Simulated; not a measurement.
## Geometry relaxation, with input and output: GdNiSi2 (part 1 of 3)

System: GdNiSi2 (disordered cell, 16 atoms in the cell).
Method: DFT PBE, scalar-relativistic, plane waves, PAW, spin-polarised.

The structure derives from a Materials Project entry. It belongs to a series of runs on one base structure; here: atoms packed at random, overlaps relaxed. Figures and captions count atoms from 1; the log counts them from 0 in places.

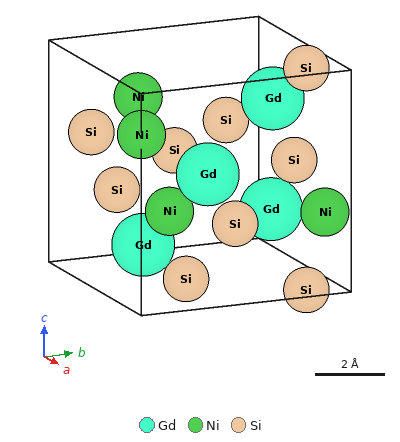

The input geometry (spheres-only view of the cell of the calculation, seen slightly off an axis). An atom can appear more than once, as a periodic image.

Results in brief:

- outcome: converged
- electrons treated: 176
- free energy: −65781.9880 eV
- Fermi energy: 11.545 eV
- gap on the k-point mesh: 0.41 eV
- net moment of the cell: 28.00 μB
- integrated absolute moment: 28.77 μB
- final volume: 305.79 Å³
- largest force (length of the vector) at the end: 0.313 eV/Å
- hardware: 8 threads of Arm Neoverse V1, 24 GiB of memory available, shared host
- wall time: 23 s (CPU time 2.6 min)
- peak memory: 0.64 GiB

Remarks:

The k-point mesh is coarse (a preliminary or cheap run), so energies and forces are approximate. The electronic state found may not be the lowest one. Notes on the run: the SCF threshold is loose for the printed forces. So coarse a mesh can miss the band edges, so the true gap of this method can be much smaller, or zero.

The input:
```yaml
crystal:
  lattice:
    - [6.7371084957, 0.0, 0.0]
    - [0.0, 6.7371084957, 0.0]
    - [0.0, 0.0, 6.7371084957]
  atoms:
    - { symbol: Gd, position: [0.2324988243, 0.9559594523, 0.1925575478], spin: 7.65 }
    - { symbol: Gd, position: [0.0497207057, 0.427790858, 0.0440688255], spin: 7.65 }
    - { symbol: Gd, position: [0.8576291231, 0.3796469927, 0.5621663021], spin: 7.65 }
    - { symbol: Gd, position: [0.5297939752, 0.8334144214, 0.7767521003], spin: 7.65 }
    - { symbol: Ni, position: [0.8525758027, 0.9394500396, 0.3309327495] }
    - { symbol: Ni, position: [0.9109147245, 0.040315735, 0.7902291311] }
    - { symbol: Ni, position: [0.48133181, 0.3626686165, 0.3062630623] }
    - { symbol: Ni, position: [0.4040036481, 0.2478914356, 0.8157289145] }
    - { symbol: Si, position: [0.6060026143, 0.6208924825, 0.2529260883] }
    - { symbol: Si, position: [0.1778971052, 0.7653608201, 0.6013619885] }
    - { symbol: Si, position: [0.6502998879, 0.3674470466, 0.0416281828] }
    - { symbol: Si, position: [0.2779902678, 0.4765704007, 0.5192834575] }
    - { symbol: Si, position: [0.2051442781, 0.1122702852, 0.6231823059] }
    - { symbol: Si, position: [0.5230539637, 0.0944101701, 0.4423343416] }
    - { symbol: Si, position: [0.8836435711, 0.8377703781, 0.9985383089] }
    - { symbol: Si, position: [0.8706983735, 0.7855529776, 0.5863016955] }
basis:
  ecutwfc: 420
kpoints:
  mp_grid: { grid: [1, 1, 1] }
hamiltonian:
  xc: pbe
scf:
  occupations: { method: gaussian, width: 0.1 }
  lower_state_search: "off"
  convergence: { dr2_threshold: 0.0001 }
output:
  forces: true
  stress: false
  eigenvalues: true
  populations: true
  hubbard: { sites: [{ species: Gd, l: f }] }
magnetization:
  spin_polarized: true
relax:
  adjacent_minimum: "off"
  f_tol: 0.3
  max_steps: 10
```

Run as:
```bash
dft run input.yaml --threads 8 --pin off --max-ram 14336MiB --backend cpu --events-out ev --progress --plain --runs-dir out
```

Log:
```
Warning: scf.convergence.dr2_threshold = 1e-4 eV is looser than this run's default, which is 1e-7 eV or tighter. The error in the forces grows as the threshold's square root, so leave the key out unless less accurate forces are enough
Gd: projections on atomic orbitals take those of the free atom [Kr 4d10] 4f7 5s2 5p6 5d1 6s2, of charge +0.00 (hamiltonian.pseudopotentials.projection_atoms); the dataset's partial waves leave at most 2.5e-4 of an orbital's norm unspanned inside its sphere
Engine: dft, aarch64-unknown-linux-gnu
Pseudopotentials: kind: paw
Pseudopotential: Gd, paw, valence charge 18, recommended cutoff 420 eV (normal), Gd.paw
Pseudopotential: Ni, paw, valence charge 18, recommended cutoff 420 eV (normal), Ni.paw
Pseudopotential: Si, paw, valence charge 4, recommended cutoff 420 eV (normal), Si.paw
Functional definition: PBE
  parameter kappa = 0.804
  parameter beta = 0.06672455060314922
  exchange = pbe_x(kappa = kappa, mu = beta*pi^2/3)
  correlation = pbe_c(beta = beta)
Crystal: 16 atoms, lattice volume = 305.788 Å³
Basis set: ecut = 420 eV, 6031 PW (Γ), exchange–correlation on 96×96×96 points (8 copies of the dense FFT grid, shifted against one another)
Bands: 124, of which v1, the nominal top of the filled ones, is band 88 counted from 1 (87 counted from 0)
Symmetry: 1 space group operations
Space group: P1 (ITA 1), of the structure as read, at distance tolerance 6.7e-5 Å
Magnetic group: BNS 1.1 (UNI 1), of the structure as read, at distance tolerance 6.7e-5 Å
k-points: 1
Non-local potential: Gd, projectors of the file, l = 0: 3, l = 1: 2, l = 2: 2, l = 3: 3
Non-local potential: Ni, projectors of the file, l = 0: 3, l = 1: 2, l = 2: 3, l = 3: 1
Non-local potential: Si, projectors of the file, l = 0: 2, l = 1: 2, l = 2: 2
PAW form: soft (Blöchl's): semilocal exchange-correlation on the pseudo side does not see the compensation charge
PAW one-centre angular grid: Gd, 590 points (default); XC on 64 Gauss nodes
PAW one-centre angular grid: Ni, 590 points (default); XC on 64 Gauss nodes
PAW one-centre angular grid: Si, 110 points (default); XC on 64 Gauss nodes
Initial density: superposition of atomic densities (chi_scale 0.1, normalization cell, long waves kept (reshape's long-wave potential 0.02 eV rms))
Starting moments: Σ|m| = 30.6 μB on 4 of 16 sites
Initial wavefunctions: pseudopotential atomic-orbital guess
Functional: x = pbe(κ = 0.804, μ = 0.2195149727645171), c = pbe(β = 0.06672455060314922)
SCF iter   1: F=—  HF=-65763.205843 eV  |F-HF|=—  |Δ(HF+E_count)|=         —  Δρ=1.61e-1 (↑1.48e-1 ↓1.61e-1)  dr2=2.09e1  dr2_m=6.18e1  M=29.687 μB ∫|m|=30.386 μB  β_m=1.00  ethr=3.10e-3  ⟨swp⟩=6.0  Hψ=990  notcnv=0
preconditioner: auto → Kerker (q_TF=auto, 2.488 Å⁻¹)  [metal: Δε(μ)=0.083 eV  Ē_g=8.224 eV  σ=0.100 eV  W_gap=0.43  n_scr=80 (ndim 8)  ℏωp=24.8 eV  f_vac=0.000  D(μ)=13.88/eV (n_scr^D=122)]
spin=Collinear: Kerker preconditioning applied to the charge; magnetization (m = ρ↑ − ρ↓) channel mixes plain (no charge-response kernel on spin).
SCF iter   2: F=—  HF=-65753.073943 eV  |F-HF|=—  |Δ(HF+E_count)|=    1.01e1  Δρ=4.85e-2 (↑4.25e-2 ↓4.85e-2)  dr2=2.05e1  dr2_m=9.14e-1  M=28.892 μB ∫|m|=29.516 μB  β_m=0.30  ethr=3.10e-3  ⟨swp⟩=3.0  Hψ=519  notcnv=0  defer=30
preconditioner: auto → Resta (q_TF=auto, 2.488 Å⁻¹)  ε∞=9.4  [insulator: Δε(μ)=0.195 eV  Ē_g=8.550 eV  σ=0.100 eV  W_gap=0.51  n_scr=80 (ndim 8)  ℏωp=24.8 eV  f_vac=0.000  D(μ)=13.30/eV (n_scr^D=122)  ε∞_Penn≈9.4]
spin=Collinear: Resta preconditioning applied to the charge; magnetization (m = ρ↑ − ρ↓) channel mixes plain (no charge-response kernel on spin).
SCF iter   3: F=—  HF=-65762.745539 eV  |F-HF|=—  |Δ(HF+E_count)|=    9.67e0  Δρ=1.73e-2 (↑1.48e-2 ↓1.73e-2)  dr2=3.48e0  dr2_m=1.76e-1  M=28.575 μB ∫|m|=29.173 μB  β_m=0.30  ethr=3.10e-3  ⟨swp⟩=2.5  Hψ=480  notcnv=0  defer=30
SCF iter   4: F=—  HF=-65767.381459 eV  |F-HF|=—  |Δ(HF+E_count)|=    4.64e0  Δρ=2.37e-2 (↑1.23e-2 ↓2.37e-2)  dr2=2.69e0  dr2_m=4.04e-1  M=29.526 μB ∫|m|=30.017 μB  β_m=1.00  ethr=1.98e-3  ⟨swp⟩=4.0  Hψ=431  notcnv=0  defer=30
SCF iter   5: F=—  HF=-65768.667719 eV  |F-HF|=—  |Δ(HF+E_count)|=    1.29e0  Δρ=7.30e-3 (↑6.63e-3 ↓7.30e-3)  dr2=6.89e-1  dr2_m=8.21e-3  M=29.580 μB ∫|m|=30.038 μB  β_m=0.30  ethr=1.53e-3  ⟨swp⟩=2.0  Hψ=354  notcnv=0  defer=30
SCF iter   6: F=—  HF=-65770.091204 eV  |F-HF|=—  |Δ(HF+E_count)|=    1.42e0  Δρ=5.40e-3 (↑5.40e-3 ↓5.02e-3)  dr2=3.66e-1  dr2_m=5.46e-3  M=29.530 μB ∫|m|=29.990 μB  β_m=0.30  ethr=3.92e-4  ⟨swp⟩=2.0  Hψ=408  notcnv=0  defer=30
SCF iter   7: F=—  HF=-65770.817389 eV  |F-HF|=—  |Δ(HF+E_count)|=   7.26e-1  Δρ=1.16e-2 (↑3.44e-3 ↓1.16e-2)  dr2=5.98e-1  dr2_m=9.75e-2  M=28.951 μB ∫|m|=29.446 μB  β_m=0.30  ethr=2.08e-4  ⟨swp⟩=2.0  Hψ=378  notcnv=0  defer=30
SCF iter   8: F=—  HF=-65771.147163 eV  |F-HF|=—  |Δ(HF+E_count)|=   3.30e-1  Δρ=4.19e-3 (↑2.87e-3 ↓4.19e-3)  dr2=4.07e-2  dr2_m=2.81e-2  M=29.353 μB ∫|m|=29.814 μB  β_m=0.30  ethr=2.08e-4  ⟨swp⟩=2.0  Hψ=388  notcnv=0  defer=30
SCF iter   9: F=—  HF=-65771.316408 eV  |F-HF|=—  |Δ(HF+E_count)|=   1.69e-1  Δρ=2.22e-3 (↑1.91e-3 ↓2.22e-3)  dr2=9.14e-3  dr2_m=1.06e-2  M=29.339 μB ∫|m|=29.812 μB  β_m=1.00  ethr=2.31e-5  ⟨swp⟩=2.0  Hψ=411  notcnv=0  defer=30
SCF iter  10: F=—  HF=-65771.396529 eV  |F-HF|=—  |Δ(HF+E_count)|=   8.01e-2  Δρ=1.13e-3 (↑1.06e-3 ↓1.13e-3)  dr2=1.52e-2  dr2_m=3.22e-4  M=29.366 μB ∫|m|=29.832 μB  β_m=1.00  ethr=5.19e-6  ⟨swp⟩=2.0  Hψ=394  notcnv=0  defer=30
SCF iter  11: F=—  HF=-65771.441702 eV  |F-HF|=—  |Δ(HF+E_count)|=   4.52e-2  Δρ=9.97e-4 (↑8.20e-4 ↓9.97e-4)  dr2=8.19e-3  dr2_m=3.58e-4  M=29.407 μB ∫|m|=29.868 μB  β_m=0.30  ethr=5.19e-6  ⟨swp⟩=2.0  Hψ=392  notcnv=0  defer=30
Mixer restart at iter 11: flushing history
spin-set hold released at iteration 11 (site moments contracting): the magnetisation degrees of freedom join the quasi-Newton model from the next iteration; the mixer history was flushed
SCF iter  12: F=—  HF=-65771.465744 eV  |F-HF|=—  |Δ(HF+E_count)|=   2.40e-2  Δρ=1.49e-3 (↑1.37e-3 ↓1.49e-3)  dr2=2.00e-2  dr2_m=5.00e-4  M=29.442 μB ∫|m|=29.900 μB  β_m=0.59  ethr=4.65e-6  ⟨swp⟩=2.0  Hψ=376  notcnv=0  defer=30
SCF iter  13: F=—  HF=-65771.500949 eV  |F-HF|=—  |Δ(HF+E_count)|=   3.52e-2  Δρ=5.10e-3 (↑4.75e-3 ↓5.10e-3)  dr2=2.44e-1  dr2_m=5.82e-4  M=29.446 μB ∫|m|=29.907 μB  β_m=0.59  ethr=4.65e-6  ⟨swp⟩=2.0  Hψ=443  notcnv=0  defer=30
SCF iter  14: F=—  HF=-65771.489324 eV  |F-HF|=—  |Δ(HF+E_count)|=   1.16e-2  Δρ=8.79e-4 (↑8.50e-4 ↓8.79e-4)  dr2=7.03e-3  dr2_m=2.57e-4  M=29.478 μB ∫|m|=29.939 μB  β_m=0.46  ethr=4.65e-6  ⟨swp⟩=2.0  Hψ=463  notcnv=0  defer=30
SCF iter  15: F=—  HF=-65771.488775 eV  |F-HF|=—  |Δ(HF+E_count)|=   5.48e-4  Δρ=5.57e-4 (↑2.38e-4 ↓5.57e-4)  dr2=1.32e-3  dr2_m=1.97e-4  M=29.506 μB ∫|m|=29.964 μB  β_m=0.55  ethr=3.99e-6  ⟨swp⟩=2.0  Hψ=319  notcnv=0  defer=30
SCF iter  16: F=—  HF=-65771.488970 eV  |F-HF|=—  |Δ(HF+E_count)|=   1.95e-4  Δρ=5.02e-4 (↑4.57e-4 ↓5.02e-4)  dr2=2.04e-3  dr2_m=1.41e-4  M=29.528 μB ∫|m|=29.987 μB  β_m=0.43  ethr=7.48e-7  ⟨swp⟩=2.0  Hψ=342  notcnv=0  defer=30
SCF iter  17: F=—  HF=-65771.488866 eV  |F-HF|=—  |Δ(HF+E_count)|=   1.04e-4  Δρ=1.83e-4 (↑1.43e-4 ↓1.83e-4)  dr2=1.15e-4  dr2_m=5.05e-5  M=29.526 μB ∫|m|=29.985 μB  β_m=0.52  ethr=7.48e-7  ⟨swp⟩=2.0  Hψ=307  notcnv=0  defer=30
SCF iter  18: F=—  HF=-65771.488963 eV  |F-HF|=—  |Δ(HF+E_count)|=   9.65e-5  Δρ=1.87e-4 (↑1.10e-4 ↓1.87e-4)  dr2=2.10e-4  dr2_m=2.45e-5  M=29.539 μB ∫|m|=29.998 μB  β_m=0.52  ethr=6.54e-8  ⟨swp⟩=2.0  Hψ=362  notcnv=0  defer=30
SCF iter  19: F=-65771.488910 eV  HF=-65771.488970 eV  |F-HF|=5.96e-5  |Δ(HF+E_count)|=   6.75e-6  Δρ=1.09e-4 (↑1.09e-4 ↓8.04e-5)  dr2=6.86e-5  dr2_m=8.67e-6  M=29.551 μB ∫|m|=30.010 μB  ethr=5.68e-8  ⟨swp⟩=11.0  Hψ=1393  notcnv=0
SCF 1 converged in 19 iterations: F = -65771.488910 eV  dr2 = 6.86e-5
  greatest PAW one-centre occupation: 1.001 electrons in one spin orbital (limit 2), on the Ni atom at site 4 (counted from 0), in its partial waves of l = 1
relax step   1: F+E_penalty+E_count = -65771.48891012 eV  Δ(F+E_penalty+E_count) = +0.000e0 eV  max|allowed force component| = 5.688e0 eV/Å  Δτ_max = 0.0000 Å  (19 SCF iters, accepted)
Initial density: handed on by an earlier stage of this run
Starting moments: Σ|m| = 30.6 μB on 4 of 16 sites; this step starts from the density that it was given
Initial wavefunctions: those handed on with the density
iter 1 solved again at ethr=9.51e-4 eV; its pass at ethr=3.10e-3 eV (dr2=1.67e0 eV) is discarded
SCF iter   1: F=—  HF=-65770.837748 eV  |F-HF|=—  |Δ(HF+E_count)|=         —  Δρ=7.01e-2 (↑5.89e-2 ↓7.01e-2)  dr2=1.68e0  dr2_m=1.14e1  M=29.384 μB ∫|m|=29.883 μB  β_m=0.30  ethr=9.51e-4  ⟨swp⟩=1.0  Hψ=1109  notcnv=0  defer=27
preconditioner: auto → Kerker (q_TF=auto, 2.488 Å⁻¹)  [metal: Δε(μ)=0.085 eV  Ē_g=8.566 eV  σ=0.100 eV  W_gap=0.45  n_scr=80 (ndim 8)  ℏωp=24.8 eV  f_vac=0.000  D(μ)=11.51/eV (n_scr^D=80)]
spin=Collinear: Kerker preconditioning applied to the charge; magnetization (m = ρ↑ − ρ↓) channel mixes plain (no charge-response kernel on spin).
SCF iter   2: F=—  HF=-65772.934534 eV  |F-HF|=—  |Δ(HF+E_count)|=    2.10e0  Δρ=5.08e-2 (↑4.31e-2 ↓5.08e-2)  dr2=9.85e-1  dr2_m=6.03e0  M=29.345 μB ∫|m|=29.839 μB  β_m=0.65  ethr=9.51e-4  ⟨swp⟩=2.0  Hψ=410  notcnv=0  defer=27
SCF iter   3: F=—  HF=-65778.196349 eV  |F-HF|=—  |Δ(HF+E_count)|=    5.26e0  Δρ=7.38e-2 (↑7.18e-2 ↓7.38e-2)  dr2=5.28e1  dr2_m=2.86e-1  M=28.737 μB ∫|m|=29.242 μB  β_m=0.40  ethr=5.60e-4  ⟨swp⟩=4.0  Hψ=546  notcnv=0  defer=27  recentre
SCF iter   4: F=—  HF=-65775.257947 eV  |F-HF|=—  |Δ(HF+E_count)|=    2.94e0  Δρ=9.32e-3 (↑9.07e-3 ↓9.32e-3)  dr2=9.20e-1  dr2_m=1.49e-2  M=29.509 μB ∫|m|=29.936 μB  β_m=0.32  ethr=5.60e-4  ⟨swp⟩=3.0  Hψ=544  notcnv=0  defer=27
SCF iter   5: F=—  HF=-65775.183498 eV  |F-HF|=—  |Δ(HF+E_count)|=   7.44e-2  Δρ=2.97e-3 (↑2.54e-3 ↓2.97e-3)  dr2=1.01e-1  dr2_m=4.84e-3  M=29.377 μB ∫|m|=29.825 μB  β_m=0.48  ethr=5.22e-4  ⟨swp⟩=2.0  Hψ=306  notcnv=0  defer=33
SCF iter   6: F=—  HF=-65775.178641 eV  |F-HF|=—  |Δ(HF+E_count)|=   4.86e-3  Δρ=3.54e-3 (↑2.64e-3 ↓3.54e-3)  dr2=1.21e-1  dr2_m=3.94e-3  M=29.189 μB ∫|m|=29.643 μB  β_m=0.42  ethr=5.73e-5  ⟨swp⟩=2.0  Hψ=341  notcnv=0  defer=33
SCF iter   7: F=—  HF=-65775.170008 eV  |F-HF|=—  |Δ(HF+E_count)|=   8.63e-3  Δρ=1.84e-3 (↑1.19e-3 ↓1.84e-3)  dr2=2.85e-2  dr2_m=1.31e-3  M=29.319 μB ∫|m|=29.757 μB  β_m=0.40  ethr=5.73e-5  ⟨swp⟩=2.0  Hψ=323  notcnv=0  defer=33
SCF iter   8: F=—  HF=-65775.168040 eV  |F-HF|=—  |Δ(HF+E_count)|=   1.97e-3  Δρ=1.38e-3 (↑1.14e-3 ↓1.38e-3)  dr2=1.76e-2  dr2_m=1.69e-4  M=29.306 μB ∫|m|=29.743 μB  β_m=0.33  ethr=1.62e-5  ⟨swp⟩=2.0  Hψ=334  notcnv=0  defer=33
SCF iter   9: F=—  HF=-65775.166809 eV  |F-HF|=—  |Δ(HF+E_count)|=   1.23e-3  Δρ=5.13e-4 (↑3.65e-4 ↓5.13e-4)  dr2=3.03e-3  dr2_m=8.05e-5  M=29.293 μB ∫|m|=29.728 μB  β_m=0.36  ethr=1.00e-5  ⟨swp⟩=2.0  Hψ=265  notcnv=0  defer=33
SCF iter  10: F=—  HF=-65775.166661 eV  |F-HF|=—  |Δ(HF+E_count)|=   1.48e-4  Δρ=4.37e-4 (↑2.87e-4 ↓4.37e-4)  dr2=2.23e-3  dr2_m=7.75e-5  M=29.287 μB ∫|m|=29.719 μB  β_m=0.40  ethr=1.72e-6  ⟨swp⟩=2.5  Hψ=336  notcnv=0  defer=33
SCF iter  11: F=—  HF=-65775.166589 eV  |F-HF|=—  |Δ(HF+E_count)|=   7.12e-5  Δρ=4.26e-4 (↑3.79e-4 ↓4.26e-4)  dr2=1.66e-3  dr2_m=1.95e-5  M=29.283 μB ∫|m|=29.712 μB  β_m=0.31  ethr=1.26e-6  ⟨swp⟩=2.0  Hψ=277  notcnv=0  defer=33
SCF iter  12: F=—  HF=-65775.166460 eV  |F-HF|=—  |Δ(HF+E_count)|=   1.29e-4  Δρ=1.77e-4 (↑1.28e-4 ↓1.77e-4)  dr2=2.43e-4  dr2_m=1.57e-5  M=29.280 μB ∫|m|=29.708 μB  β_m=0.30  ethr=9.46e-7  ⟨swp⟩=2.0  Hψ=277  notcnv=0  defer=33
SCF iter  13: F=-65775.166418 eV  HF=-65775.166451 eV  |F-HF|=3.28e-5  |Δ(HF+E_count)|=   9.42e-6  Δρ=1.02e-4 (↑6.84e-5 ↓1.02e-4)  dr2=6.29e-5  dr2_m=4.79e-6  M=29.281 μB ∫|m|=29.708 μB  ethr=5.68e-8  ⟨swp⟩=11.5  Hψ=1146  notcnv=0
SCF 2 converged in 13 iterations: F = -65775.166418 eV  dr2 = 6.29e-5
relax step   2: F+E_penalty+E_count = -65775.16641814 eV  Δ(F+E_penalty+E_count) = -3.678e0 eV  max|allowed force component| = 2.535e0 eV/Å  Δτ_max = 0.1944 Å  (13 SCF iters, accepted)
[... from here on the SCF iterations and repeated set-up lines of each step are left out, up to the last step ...]
SCF 3 converged in 19 iterations: F = -65777.397277 eV  dr2 = 6.83e-5
relax step   3: F+E_penalty+E_count = -65777.39727663 eV  Δ(F+E_penalty+E_count) = -2.231e0 eV  max|allowed force component| = 1.114e0 eV/Å  Δτ_max = 0.1990 Å  (19 SCF iters, accepted)
SCF 4 converged in 17 iterations: F = -65778.925175 eV  dr2 = 9.01e-6
relax step   4: F+E_penalty+E_count = -65778.92517464 eV  Δ(F+E_penalty+E_count) = -1.528e0 eV  max|allowed force component| = 1.028e0 eV/Å  Δτ_max = 0.1948 Å  (17 SCF iters, accepted)
SCF 5 converged in 12 iterations: F = -65779.844364 eV  dr2 = 8.09e-5
relax step   5: F+E_penalty+E_count = -65779.84436367 eV  Δ(F+E_penalty+E_count) = -9.192e-1 eV  max|allowed force component| = 9.928e-1 eV/Å  Δτ_max = 0.1953 Å  (12 SCF iters, accepted)
SCF 6 converged in 10 iterations: F = -65780.618593 eV  dr2 = 6.49e-5
relax step   6: F+E_penalty+E_count = -65780.61859304 eV  Δ(F+E_penalty+E_count) = -7.742e-1 eV  max|allowed force component| = 7.684e-1 eV/Å  Δτ_max = 0.1951 Å  (10 SCF iters, accepted)
SCF 7 converged in 9 iterations: F = -65781.188554 eV  dr2 = 8.98e-5
```
